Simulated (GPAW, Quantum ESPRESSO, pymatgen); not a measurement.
# HfV2: is the PBEsol cell converged?

The experiment: a structure determination of HfV2 (Journal of the Less-Common Metals 15 13 1968; from the Crystallography Open Database) gives coordinates of symmetry Fd-3m and, in the standard setting, a = 7.3980 Å; the temperature isn't stated. Of 2 other database entries left by a screen for date, conditions and known doubts (one for each paper, copies merged, outliers from papers on other subjects dropped), 2 agree within 0.3 % on the edges; their volumes differ by -0.5 to +0.6 %. The runs start from another database entry of the same phase, one of these (a = 7.3870 Å). The calculations give a static lattice, without the thermal and zero-point expansion that the measured cell holds, so a cell somewhat smaller than measured can be the better one. Before PBEsol is judged against this, how far do numerical settings move its result?

Calculated with Quantum ESPRESSO 7.5; plane-wave DFT, scalar-relativistic, without spin-orbit coupling; levels PBEsol, program as each step says.

## Step 1: The structure

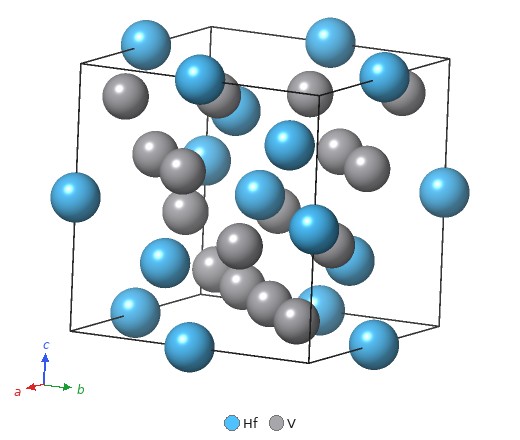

Start, viewed from a free direction; hafnium blue, vanadium grey. This picture shows the conventional cell, with its axes. Some periodic images of atoms are drawn too.

## Step 2: PBEsol, the base run (Quantum ESPRESSO, GBRV 1.5 ultrasoft)

The work starts with PBEsol at the base settings of this series. The cutoff is 544 eV.

Input file pw.in:

```
&control
  calculation = 'vc-relax'
  pseudo_dir = './'
  outdir = './tmp'
  disk_io = 'none'
  tstress = .true.
  tprnfor = .true.
  forc_conv_thr = 3.89e-04
  etot_conv_thr = 1.0e-4
  nstep = 60
/
&system
  ibrav = 0
  nat = 6
  ntyp = 2
  ecutwfc = 40
  ecutrho = 240
  occupations = 'smearing'
  smearing = 'fd'
  degauss = 0.00367
  nspin = 2
  starting_magnetization(2) = 0.40
/
&electrons
  conv_thr = 3.0e-08
  mixing_beta = 0.4
  electron_maxstep = 120
/
&ions
/
&cell
  press_conv_thr = 0.15
/
ATOMIC_SPECIES
  Hf 178.490 hf_pbesol_v1.uspp.F.UPF
  V 50.941 v_pbesol_v1.4.uspp.F.UPF
CELL_PARAMETERS angstrom
  0.00000000 3.69350000 3.69350000
  3.69350000 0.00000000 3.69350000
  3.69350000 3.69350000 0.00000000
ATOMIC_POSITIONS crystal
  Hf 0.00000000 0.00000000 0.00000000
  Hf 0.25000000 0.25000000 0.25000000
  V 0.62500000 0.62500000 0.62500000
  V 0.12500000 0.62500000 0.62500000
  V 0.62500000 0.62500000 0.12500000
  V 0.62500000 0.12500000 0.62500000
K_POINTS automatic
  8 8 8 0 0 0
```

Launch:

```console
$ OMP_NUM_THREADS=1 mpirun -n 8 pw.x -nk 8 -in pw.in > pw.x.log
```

The log of the run:

```text
Program PWSCF v.7.5 starts

     This program is part of the open-source Quantum ESPRESSO suite
     for quantum simulation of materials; please cite
         "P. Giannozzi et al., J. Phys.:Condens. Matter 21 395502 (2009);
         "P. Giannozzi et al., J. Phys.:Condens. Matter 29 465901 (2017);
         "P. Giannozzi et al., J. Chem. Phys. 152 154105 (2020);
          URL
     in publications or presentations arising from this work. More details at

     Parallel version (MPI & OpenMP), running on       8 processor cores
     Number of MPI processes:                 8
     Threads/MPI process:                     1

     MPI processes distributed on     1 nodes
     196867 MiB available memory on the printing compute node when the environment starts

     Current dimensions of program PWSCF are:
     Max number of different atomic species (ntypx) = 10
     Max number of k-points (npk) =  40000
     Max angular momentum in pseudopotentials (lmaxx) =  4
     Message from routine setup:
     using ibrav=0 with symmetry is DISCOURAGED, use correct ibrav instead

     K-points division:     npool     =       8
     Subspace diagonalization in iterative solution of the eigenvalue problem:
     a serial algorithm will be used

     G-vector sticks info
     --------------------
     sticks:   dense  smooth     PW     G-vecs:    dense   smooth      PW
     Sum        1627    1069    313                42735    23289    3719

     Using Slab Decomposition

     bravais-lattice index     =            0
     lattice parameter (alat)  =       9.8708  a.u.
     unit-cell volume          =     680.0501 (a.u.)^3
     number of atoms/cell      =            6
     number of atomic types    =            2
     number of electrons       =        76.00
     number of Kohn-Sham states=           46
     kinetic-energy cutoff     =      40.0000  Ry
     charge density cutoff     =     240.0000  Ry
     scf convergence threshold =      3.0E-08
     mixing beta               =       0.4000
     number of iterations used =            8  plain     mixing
     energy convergence thresh.=      1.0E-04
     force convergence thresh. =      3.9E-04
     press convergence thresh. =      1.5E-01
     Exchange-correlation= SLA  PW   PSX  PSC
                           (   1   4  10   8   0   0   0)
     nstep                     =           60

     celldm(1)=   9.870791  celldm(2)=   0.000000  celldm(3)=   0.000000
     celldm(4)=   0.000000  celldm(5)=   0.000000  celldm(6)=   0.000000

     crystal axes: (cart. coord. in units of alat)
               a(1) = (   0.000000   0.707107   0.707107 )
               a(2) = (   0.707107   0.000000   0.707107 )
               a(3) = (   0.707107   0.707107   0.000000 )

     reciprocal axes: (cart. coord. in units 2 pi/alat)
               b(1) = ( -0.707107  0.707107  0.707107 )
               b(2) = (  0.707107 -0.707107  0.707107 )
               b(3) = (  0.707107  0.707107 -0.707107 )

     PseudoPot. # 1 for Hf read from file:
     ./hf_pbesol_v1.uspp.F.UPF
     Pseudo is Ultrasoft + core correction, Zval = 12.0
     Generated by new atomic code, or converted to UPF format
     Using radial grid of  921 points,  8 beta functions with:
                l(1) =   0
                l(2) =   0
                l(3) =   0
                l(4) =   1
                l(5) =   1
                l(6) =   2
                l(7) =   2
                l(8) =   3
     Q(r) pseudized with  6 coefficients,  rinner =    1.200   1.200   1.200
                                                       1.200   1.200   1.200
                                                       1.200

     PseudoPot. # 2 for V  read from file:
     ./v_pbesol_v1.4.uspp.F.UPF
     Pseudo is Ultrasoft + core correction, Zval = 13.0
     Generated by new atomic code, or converted to UPF format
     Using radial grid of  853 points,  6 beta functions with:
                l(1) =   0
                l(2) =   0
[...]
Q(r) pseudized with  8 coefficients,  rinner =    1.100   1.100   1.100
                                                       1.100   1.100

     atomic species   valence    mass     pseudopotential
     Hf               12.00   178.49000     Hf( 1.00)
     V                13.00    50.94100     V ( 1.00)

     Starting magnetic structure
     atomic species   magnetization
     Hf              0.000
     V               0.400

     48 Sym. Ops., with inversion, found (24 have fractional translation)

   Cartesian axes

     site n.     atom                  positions (alat units)
         1        Hf     tau(   1) = (   0.0000000   0.0000000   0.0000000  )
         2        Hf     tau(   2) = (   0.3535534   0.3535534   0.3535534  )
         3        V      tau(   3) = (   0.8838835   0.8838835   0.8838835  )
         4        V      tau(   4) = (   0.8838835   0.5303301   0.5303301  )
         5        V      tau(   5) = (   0.5303301   0.5303301   0.8838835  )
         6        V      tau(   6) = (   0.5303301   0.8838835   0.5303301  )

     number of k points=    29  Fermi-Dirac smearing, width (Ry)=  0.0037
     [... k-point list left out ...]

     Dense  grid:    42735 G-vectors     FFT dimensions: (  60,  60,  60)

[...]
Hf              0.000
     V               0.000

     48 Sym. Ops., with inversion, found (24 have fractional translation)

   Cartesian axes

     site n.     atom                  positions (alat units)
         1        Hf     tau(   1) = (   0.0000000   0.0000000   0.0000000  )
         2        Hf     tau(   2) = (   0.3454376   0.3454376   0.3454376  )
         3        V      tau(   3) = (   0.8635939   0.8635939   0.8635939  )
         4        V      tau(   4) = (   0.8635939   0.5181563   0.5181563  )
         5        V      tau(   5) = (   0.5181563   0.5181563   0.8635939  )
         6        V      tau(   6) = (   0.5181563   0.8635939   0.5181563  )

     number of k points=    29  Fermi-Dirac smearing, width (Ry)=  0.0037
     [... k-point list left out ...]

     Dense  grid:    39693 G-vectors     FFT dimensions: (  48,  48,  48)

     Smooth grid:    21595 G-vectors     FFT dimensions: (  40,  40,  40)

     Estimated max dynamical RAM per process >     107.65 MB

     Estimated total dynamical RAM >     725.51 MB

     Check: negative core charge=   -0.000014
     Generating pointlists ...

     Initial potential from superposition of free atoms

     starting charge      71.9954, renormalised to      76.0000

[...]
Starting wfcs are   66 randomized atomic wfcs

[...]
per-process dynamical memory:    80.6 Mb

     Self-consistent Calculation

[...]
c_bands:  1 eigenvalues not converged
     c_bands:  1 eigenvalues not converged
     c_bands:  1 eigenvalues not converged
     c_bands:  1 eigenvalues not converged
[...]
total energy              =    -896.98601907 Ry
[...]
iteration # 20     ecut=    40.00 Ry     beta= 0.40
     Davidson diagonalization with overlap
     ethr =  5.36E-10,  avg # of iterations =  4.4

[...]
total cpu time spent up to now is      214.9 secs

     total energy              =    -896.98601914 Ry
     estimated scf accuracy    <          5.4E-10 Ry

     total magnetization       =     0.00 Bohr mag/cell
     absolute magnetization    =     0.00 Bohr mag/cell

     iteration # 21     ecut=    40.00 Ry     beta= 0.40
     Davidson diagonalization with overlap
     c_bands:  2 eigenvalues not converged
     ethr =  7.10E-13,  avg # of iterations =  8.4

[...]
total cpu time spent up to now is      218.0 secs

     total energy              =    -896.98601915 Ry
     estimated scf accuracy    <          3.3E-10 Ry

     total magnetization       =     0.00 Bohr mag/cell
     absolute magnetization    =     0.00 Bohr mag/cell

     iteration # 22     ecut=    40.00 Ry     beta= 0.40
     Davidson diagonalization with overlap
     ethr =  4.33E-13,  avg # of iterations =  6.7

     negative rho (up, down):  1.154E-01 1.154E-01

     total cpu time spent up to now is      221.0 secs

     total energy              =    -896.98601915 Ry
     estimated scf accuracy    <       0.00000001 Ry

     total magnetization       =     0.00 Bohr mag/cell
     absolute magnetization    =     0.00 Bohr mag/cell

     iteration # 23     ecut=    40.00 Ry     beta= 0.40
     Davidson diagonalization with overlap
     ethr =  4.33E-13,  avg # of iterations =  3.4

     negative rho (up, down):  1.154E-01 1.154E-01

     total cpu time spent up to now is      223.1 secs

     total energy              =    -896.98601915 Ry
     estimated scf accuracy    <          5.8E-09 Ry

     total magnetization       =     0.00 Bohr mag/cell
     absolute magnetization    =     0.00 Bohr mag/cell

     iteration # 24     ecut=    40.00 Ry     beta= 0.40
     Davidson diagonalization with overlap
     ethr =  4.33E-13,  avg # of iterations =  4.9

     negative rho (up, down):  1.154E-01 1.154E-01

     Magnetic moment per site  (integrated on atomic sphere of radius R)
[...]
atom   2 (R=0.238)  charge= 10.0234  magn= -0.0000
     atom   3 (R=0.203)  charge= 11.2867  magn=  0.0000
     atom   4 (R=0.203)  charge= 11.2867  magn=  0.0000
     atom   5 (R=0.203)  charge= 11.2867  magn=  0.0000
     atom   6 (R=0.203)  charge= 11.2867  magn=  0.0000

     total cpu time spent up to now is      225.7 secs

     End of self-consistent calculation
     [... eigenvalues left out ...]
     the Fermi energy is    16.1040 ev

!    total energy              =    -896.98601915 Ry
     estimated scf accuracy    <          1.6E-10 Ry
     smearing contrib. (-TS)   =      -0.00781805 Ry
     internal energy E=F+TS    =    -896.97820110 Ry

     The total energy is F=E-TS. E is the sum of the following terms:
     one-electron contribution =    -246.34525681 Ry
     hartree contribution      =     158.16705790 Ry
     xc contribution           =    -228.58997875 Ry
     ewald contribution        =    -580.21002344 Ry

     total magnetization       =     0.00 Bohr mag/cell
     absolute magnetization    =     0.00 Bohr mag/cell

     convergence has been achieved in  24 iterations

     negative rho (up, down):  1.154E-01 1.154E-01

     Forces acting on atoms (cartesian axes, Ry/au):

[...]
atom    2 type  1   force =     0.00000000   -0.00000000    0.00000000
     atom    3 type  2   force =     0.00000000   -0.00000000    0.00000000
     atom    4 type  2   force =    -0.00000000   -0.00000000   -0.00000000
     atom    5 type  2   force =    -0.00000000    0.00000000   -0.00000000
     atom    6 type  2   force =    -0.00000000   -0.00000000    0.00000000

     Total force =     0.000000     Total SCF correction =     0.000000

     Computing stress (Cartesian axis) and pressure

     negative rho (up, down):  1.154E-01 1.154E-01
          total   stress  (Ry/bohr**3)                   (kbar)     P=       -0.87
  -0.00000592   0.00000000  -0.00000000           -0.87        0.00       -0.00
   0.00000000  -0.00000592  -0.00000000            0.00       -0.87       -0.00
  -0.00000000   0.00000000  -0.00000592           -0.00        0.00       -0.87

     Message from routine punch:
     Nothing written, as per user request (disk_io='none')

     [... timings left out ...]
=------------------------------------------------------------------------------=
   JOB DONE.
=------------------------------------------------------------------------------=
```

Wall time 3.8 min (8 MPI ranks of Arm Neoverse V2, shared host); peak memory 1.3 GiB.

The steps of the relaxation:

```
step  energy less that of the first step (eV)  largest force (eV/Å)  volume (Å³)
   1                                   0.0000                0.0000       100.77
   2                                  -0.1954                0.0000        95.94
   3                                  -0.2144                0.0000        93.81
   4                                  -0.2146                0.0000        93.99
   5                                  -0.2018                0.0000        93.99
```

```
conventional cell, symmetrised  before  after  change
                         a (Å)   7.387  7.217  -2.3 %
                         b (Å)   7.387  7.217  -2.3 %
                         c (Å)   7.387  7.217  -2.3 %
              volume (Å³/atom)   16.80  15.67  -6.7 %
```

Final coordinates:

```xyz
6
Lattice="0.0000 3.6087 3.6087 3.6087 0.0000 3.6087 3.6087 3.6087 0.0000" Properties=species:S:1:pos:R:3 pbc="T T T"
Hf    0.0000    0.0000    0.0000
Hf    1.8044    1.8044    1.8044
V     4.5109    4.5109    4.5109
V     4.5109    2.7065    2.7065
V     2.7065    2.7065    4.5109
V     2.7065    4.5109    2.7065
```

Quantum ESPRESSO ends a cell relaxation with one calculation on a basis chosen anew, whose energy isn't comparable with those of the walk. The program keeps the symmetry of the start, so no distortion to lower symmetry was tested.

Conventional cell: a = 7.2174 Å (-2.44 %); volume 15.665 Å³ an atom; the starting moments died out.

PBEsol: volume error -7.1 %.

## Step 3: PBEsol, k-mesh 4×4×4

This run takes the base input with another k-mesh, to see whether the cell has converged in Brillouin-zone sampling.

Changes to pw.in since step 2:

```diff
@@ -48,2 +48,2 @@
 K_POINTS automatic
-  8 8 8 0 0 0
+  4 4 4 0 0 0
```

The log of the run:

```text
[banner, memory and clock lines left out]
Program PWSCF v.7.5 starts

          URL

     Message from routine setup:
     using ibrav=0 with symmetry is DISCOURAGED, use correct ibrav instead

     G-vector sticks info

     bravais-lattice index     =            0
     lattice parameter (alat)  =       9.8708  a.u.
     unit-cell volume          =     680.0501 (a.u.)^3
     number of atoms/cell      =            6
[...]
Computing stress (Cartesian axis) and pressure

     negative rho (up, down):  1.155E-01 1.154E-01
          total   stress  (Ry/bohr**3)                   (kbar)     P=       -0.92
[...]
-0.00000000  -0.00000624  -0.00000000           -0.00       -0.92       -0.00
  -0.00000000  -0.00000000  -0.00000624           -0.00       -0.00       -0.92

     Message from routine punch:
     Nothing written, as per user request (disk_io='none')

     [... timings left out ...]
[key lines of the parts left out:]
!    total energy              =    -896.98595302 Ry
total magnetization       =     0.46 Bohr mag/cell
the Fermi energy is    16.0937 ev
convergence has been achieved in  29 iterations
```

It took 87 s on 8 MPI ranks; peak memory 1.2 GiB.

Conventional cell: a = 7.2193 Å (-2.42 %); volume 15.677 Å³ an atom; total moment 0.46 μB a primitive cell.

PBEsol, k-mesh 4×4×4: volume error -7.1 %, against -7.1 % for PBEsol; the edges move by 0.03 % at most. The moment changes too, from 0.00 to 0.46 μB, and moment and volume are coupled.

## Step 4: PBEsol, cutoff 735 eV

This run takes the base input with another plane-wave cutoff, for wavefunctions and density alike. Stress converges more slowly with the basis than energy does, so cells feel a low cutoff first.

Changes to pw.in since step 3:

```diff
@@ -15,4 +15,4 @@
   ntyp = 2
-  ecutwfc = 40
-  ecutrho = 240
+  ecutwfc = 54
+  ecutrho = 324
   occupations = 'smearing'
@@ -48,2 +48,2 @@
 K_POINTS automatic
-  4 4 4 0 0 0
+  8 8 8 0 0 0
```

The log of the run:

```text
[banner, memory and clock lines left out]
Program PWSCF v.7.5 starts

          URL

     Message from routine setup:
     using ibrav=0 with symmetry is DISCOURAGED, use correct ibrav instead

     G-vector sticks info

     bravais-lattice index     =            0
     lattice parameter (alat)  =       9.8708  a.u.
     unit-cell volume          =     680.0501 (a.u.)^3
     number of atoms/cell      =            6
[...]
Computing stress (Cartesian axis) and pressure

     negative rho (up, down):  1.142E-01 1.142E-01
          total   stress  (Ry/bohr**3)                   (kbar)     P=       -0.13
[...]
0.00000000  -0.00000091  -0.00000000            0.00       -0.13       -0.00
  -0.00000000  -0.00000000  -0.00000091           -0.00       -0.00       -0.13

     Message from routine punch:
     Nothing written, as per user request (disk_io='none')

     [... timings left out ...]
[key lines of the parts left out:]
!    total energy              =    -896.98901083 Ry
total magnetization       =     0.00 Bohr mag/cell
the Fermi energy is    16.0714 ev
convergence has been achieved in  28 iterations
```

Wall time 6.9 min (8 MPI ranks); peak memory 1.6 GiB.

Conventional cell: a = 7.2216 Å (-2.38 %); volume 15.692 Å³ an atom; the starting moments died out.

PBEsol, cutoff 735 eV: volume error -7.0 %, against -7.1 % for PBEsol; the edges move by 0.06 % at most.

(Part 1 of 2 ends here.)

[Logs are printed without paths, hosts, clocks, repeated set-up lines and the standing remarks that a program may print on its own settings, such as how far it seeks lower states.]

[Hosts, paths, dates, database ids (printed as entryN), source tags and the programs' standing remarks are cut or masked in the printed files.]

[Quantum ESPRESSO's closing line is left out.]
